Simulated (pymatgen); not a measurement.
# What a change of the lattice constants does to the lines of FeCO₃

Siderite (FeCO₃), trigonal, space group R3̄c (No. 167), with a = 4.689 Å and c = 15.373 Å. Kinematic patterns for Mo Kα radiation (0.7107 Å), computed for this cell and for copies with all axes scaled by +1.0 % and +2.0 %.

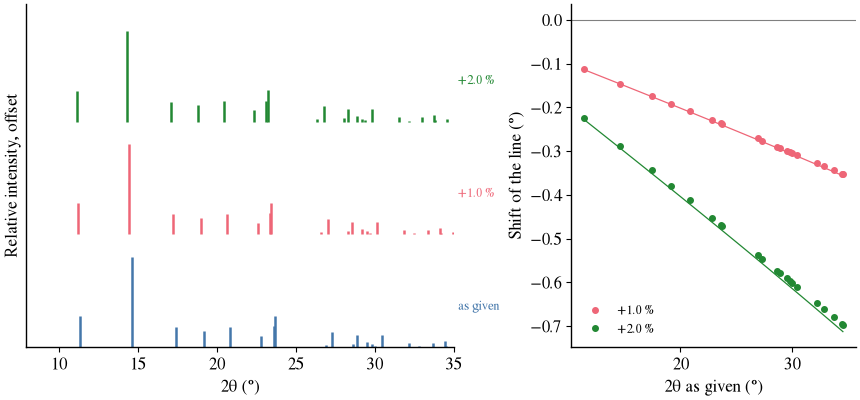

When every axis grows by 2.0 %, (012) at 11.36° moves by −0.22° and (306) at 34.55° by −0.70°. Differentiating Bragg's law gives Δ(2θ) = −2 tan θ · Δd/d (the curves on the right), so the same strain shifts lines at high angles most. That's why lattice constants are best taken from them.

What the underlying runs cost (pymatgen, X-ray powder pattern, FeCO3): 3 runs, 1.6 to 1.7 s each, on 1 thread of Arm Neoverse V2, shared host.
